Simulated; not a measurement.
# NiTe2 (P-3m1): relaxation of cell and ions

What cell does NiTe2 (P-3m1) relax to? A script is to give a relaxation of cell and ions; the system is NiTe2 (P-3m1).

The COD entry's cell or inner coordinates are ideal or old and differ from later refinements, so a difference from it is no clean test against experiment.

All numbers are computed with an electronic-structure code through its Python package. Level of theory: DFT PBEsol, plane waves, PAW.

### 1 Starting point

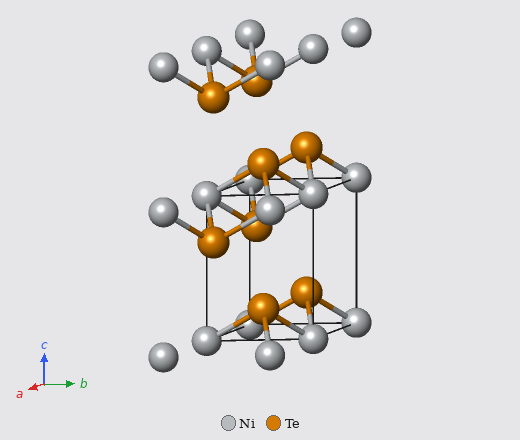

The starting structure, viewed slightly off an axis; nickel light grey, tellurium orange. 2×1×2 cells are drawn. Atoms on cell faces are repeated.

The script holds or builds the structure itself.

### 2 Script

nite2_vcrelax.py reads:

```python
# -*- coding: utf-8 -*-
"""Relax cell and ions of NiTe2."""

from collections import defaultdict
from dataclasses import dataclass

import dft as az
from ase import Atoms
from ase.data import atomic_numbers
from ase.io import write
import matplotlib.pyplot as plt
import numpy as np
import spglib


@dataclass
class Settings:
    ecut: int = 630
    kmesh: tuple[int, ...] = (6, 6, 4)
    sigma: float = 0.3
    fmax: float = 0.1


opts = Settings()

def edges_and_angles(cell):
    cell = np.asarray(cell)
    a, b, c = np.linalg.norm(cell, axis=1)
    cosines = cell[1] @ cell[2] / (b * c), cell[0] @ cell[2] / (a * c), cell[0] @ cell[1] / (a * b)
    return (a, b, c, *np.degrees(np.arccos(cosines)))

xtal = (
    az.Lattice.of([3.861, 0.0, 0.0], [-1.9305, 3.34372408, 0.0], [0.0, 0.0, 5.297])
    .atom("Ni", [0.0, 0.0, 0.0])
    .atom("Te", [1 / 3, 2 / 3, 0.25])
    .atom("Te", [2 / 3, 1 / 3, 0.75])
    .moments(Ni=1.0)
)

# edges free, angles fixed
calculation = (
    xtal.calculation()
    .functional(az.Functional.PBESOL)
    .basis(opts.ecut, xc_grid=2)
    .kpoints(*opts.kmesh)
    .occupations(az.OccupationsMethod.COLD, width=opts.sigma)
    .spin("collinear")
    .eigensolver("davidson", mixed_precision=False)
    .scf(lower_state_search="off")
    .relax(force_tolerance=opts.fmax, fix_cell=["angles"])
    .density_of_states(energy_step=0.05, projected=True)
)
steps = []


def follow(event):
    if event["event"] != "relax_step":
        return
    row = event["data"]
    steps.append(row)
    print(f"step {row['step']:3d}  E = {row['lagrangian_ev']:.5f} eV  largest force component = {row['allowed_force_max_ev_ang']:.4f} eV/A  P = {row['pressure_gpa']:.3f} GPa")


result = calculation.session().plan(threads=1).execute(on_event=follow)
rep = result.report

first, last = steps[0], steps[-1]
symbols = [site.symbol for site in result.lattice.sites]
print(f"energy gained {first['lagrangian_ev'] - last['lagrangian_ev']:.4f} eV in {len(steps) - 1} steps")
for label, vectors in (("before", first["cell_ang"]), ("after", result.lattice.cell_ang)):
    print(label, "a b c (A) {:.4f} {:.4f} {:.4f}  angles {:.2f} {:.2f} {:.2f}".format(*edges_and_angles(vectors)), f" V = {abs(np.linalg.det(vectors)):.3f} A^3")
print("final stress xx yy zz (GPa, compression positive):", np.round(np.diag(rep["stress_gpa"]), 3) + 0.0)

change = np.array(last["positions_ang"]) @ np.linalg.inv(last["cell_ang"]) - np.array(first["positions_ang"]) @ np.linalg.inv(first["cell_ang"])
moved = np.linalg.norm(change @ np.array(last["cell_ang"]), axis=1)
print("displacement within the cell, strain taken out (A):", " ".join(f"{s}:{d:.3f}" for s, d in zip(symbols, moved)))

fractions = [site.position_frac for site in result.lattice.sites]
numbers = [atomic_numbers[s] for s in symbols]
for tolerance in (1e-3, 1e-2, 1e-1):
    print(f"space group at {tolerance} A:", spglib.get_spacegroup((result.lattice.cell_ang, fractions, numbers), symprec=tolerance))

fig, (top, bottom) = plt.subplots(2, 1, sharex=True, figsize=(4.5, 4))
top.plot([s["lagrangian_ev"] - last["lagrangian_ev"] for s in steps], "o-")
top.set_ylabel("E - E(final) (eV)")
bottom.semilogy([max(s["allowed_force_max_ev_ang"], 1e-6) for s in steps], "s-")
bottom.set(xlabel="step", ylabel="largest force (eV/A)")
fig.tight_layout()
fig.savefig("relax.png", dpi=100)

relaxed = Atoms(symbols, positions=[site.position_ang for site in result.lattice.sites], cell=result.lattice.cell_ang, pbc=True)
write("relaxed.vasp", relaxed, format="vasp")

print(f"free energy      {rep['free_energy_ev']:.5f} eV")
print(f"per atom         {rep['free_energy_ev'] / len(result.lattice.sites):.5f} eV")
print(f"SCF iterations   {rep['n_iterations']}  (converged: {rep['converged']})")

dos = result.density_of_states()
energy = np.asarray(dos.energies_ev) - dos.fermi_ev
projected = result.projected_density_of_states()
by_shell = defaultdict(float)
for site in projected.sites:
    for shell in site.shells:
        for part in shell.curves:
            by_shell[f"{site.species} {'spdf'[shell.l]}"] += np.sum(part.g_bin_mean_per_ev, axis=0)
print("E - E_F  " + " ".join(f"{name:>7s}" for name in by_shell))
for e in np.arange(-5, 5 + 0.1, 1.0):
    print(f"{e:7.1f}  " + " ".join(f"{np.interp(e, energy, curve):7.3f}" for curve in by_shell.values()))
```

### 3 Launch

Launch:

```
$ python nite2_vcrelax.py
```

The log of the run:

```text
DeckWarning: crystal.symmetry: narrowed to the stabiliser of the fixed cell quantities (relax.cell.fix) — unitary ops 12 → 4. The narrowing is safe, since a smaller group never makes results wrong: the run goes on under it, on as many k-points as the starting group would need, or more. Excluded: 8 operations that would move a fixed cell quantity at a test strain (relax.cell.fix fixes alpha, beta, gamma). The cell can leave their symmetry as it relaxes.
RunWarning: the starting moments were not kept: the SCF closed with an absolute magnetisation of 5.1e-6 μB, where they sum to 1 μB in size (1 site). That is at most 0.1 of that sum. Measured as dr2_m measures the in/out step, that magnetisation stands 3.2e-11 eV from none, at or under the dr2_threshold of 1.0e-7 eV: it is no larger than a step whose dr2_m would equal this threshold. The system [...]
step   1  E = -19608.76332 eV  largest force component = 0.3002 eV/A  P = -3.348 GPa
step   2  E = -19608.77461 eV  largest force component = 0.0131 eV/A  P = 2.930 GPa
step   3  E = -19608.78890 eV  largest force component = 0.2367 eV/A  P = -0.016 GPa
step   4  E = -19608.79571 eV  largest force component = 0.0086 eV/A  P = -0.038 GPa
step   5  E = -19608.79579 eV  largest force component = 0.0017 eV/A  P = 0.004 GPa
step   6  E = -19608.79567 eV  largest force component = 0.0017 eV/A  P = 0.004 GPa
energy gained 0.0323 eV in 5 steps
before a b c (A) 3.8610 3.8610 5.2970  angles 90.00 90.00 120.00  V = 68.385 A^3
after a b c (A) 3.8312 3.8312 5.1563  angles 90.00 90.00 120.00  V = 65.544 A^3
final stress xx yy zz (GPa, compression positive): [ 0.013  0.013 -0.016]
displacement within the cell, strain taken out (A): Ni:0.000 Te:0.001 Te:0.001
space group at 0.001 A: P-3m1 (164)
space group at 0.01 A: P-3m1 (164)
space group at 0.1 A: P-3m1 (164)
free energy      -19608.79567 eV
per atom         -6536.26522 eV
SCF iterations   9  (converged: True)
E - E_F     Ni s    Ni p    Ni d    Te s    Te p    Te d
   -5.0    0.059   0.002   0.215   0.091   1.037   0.000
   -4.0    0.093   0.002   0.838   0.053   1.520   0.001
   -3.0    0.023   0.001   1.752   0.057   1.133   0.001
   -2.0    0.137   0.001   6.323   0.089   0.720   0.001
   -1.0    0.014   0.002   0.759   0.060   1.111   0.000
    0.0    0.021   0.000   0.445   0.051   0.708   0.000
    1.0    0.018   0.000   0.472   0.039   1.335   0.000
    2.0    0.002   0.000   0.095   0.002   0.562   0.000
    3.0    0.000   0.000   0.000   0.000   0.000   0.000
    4.0    0.356   0.000   0.031   0.022   0.221   0.001
    5.0    0.247   0.000   0.023   0.015   0.161   0.000
```

(Warnings from the package without file and line, shortened, repeats left out.)

Run time: 3.2 min. Hardware: 1 thread of Arm Neoverse V1, shared host; peak memory 0.67 GiB.

It wrote relaxed.vasp:

```text
Ni Te
 1.0000000000000000
     3.8311934256405524   -0.0000000000000000   -0.0000000000000000
    -1.9155967128202762    3.3179108334166463   -0.0000000000000000
    -0.0000000000000000   -0.0000000000000000    5.1562881485501304
 Ni  Te
   1   2
Cartesian
 -0.0000000000000000  0.0000000000000000 -0.0000000000000000
  0.0000000011422547  2.2119405549516169  1.2895931338277606
  1.9155967116780215  1.1059702784650296  3.8666950147223704
```

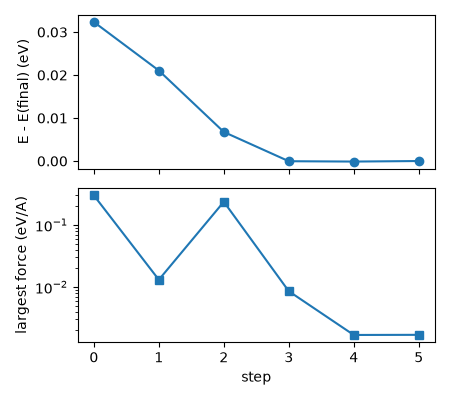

The script's own figure, relax.png.

### 4 What the engine kept of the run

From the engine's report, whether the script printed it or not:

```csv
item,value
SCF cycles in all,66
k-points solved,47
plane waves,2355
bands,31
valence electrons,50
free energy (eV),-19608.79567
Fermi level (eV),12.955
pressure (GPa; positive when compressed),0.00
```

### 5 Path of the relaxation

Step by step:

```
step  energy from step 1 (eV/cell)  largest force component (eV/Å)  pressure (GPa)  volume (Å³)
   1                        0.0000                          0.3002           -3.35        68.38
   2                       -0.0113                          0.0131            2.93        63.04
   3                       -0.0256                          0.2367           -0.02        66.24
   4                       -0.0324                          0.0086           -0.04        65.64
   5                       -0.0325                          0.0017            0.00        65.54
   6                       -0.0323                          0.0017            0.00        65.54
```

Step 1 is the start. Step 6 repeats the geometry before it on a plane-wave basis chosen anew for that cell, so its energy need not be comparable with the rows above.

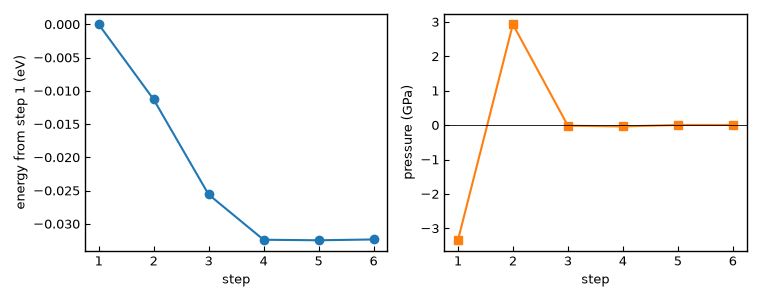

Energy and pressure along the relaxation.

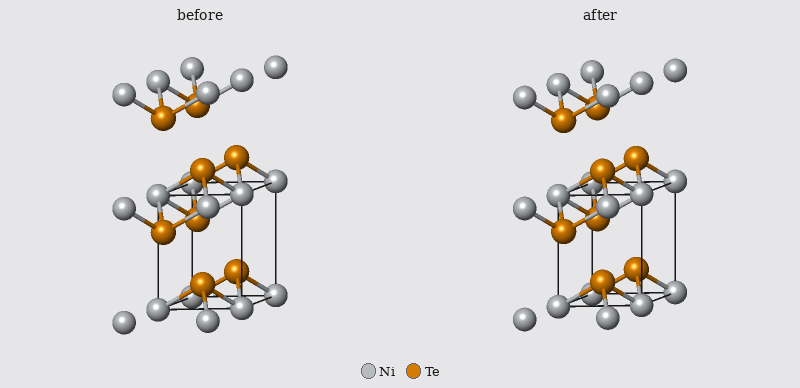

Before and after, at one scale.

|  | before | after | change |
| --- | --- | --- | --- |
| a (Å) | 3.861 | 3.831 | -0.8 % |
| b (Å) | 3.861 | 3.831 | -0.8 % |
| c (Å) | 5.297 | 5.156 | -2.7 % |
| volume (Å³/atom) | 22.79 | 21.85 | -4.2 % |
| shortest distance (Å) | 2.593 | 2.560 | -1.2 % |
| space group (0.01 Å) | P-3m1 | P-3m1 | same |

(Continued in part 2 of 2.)
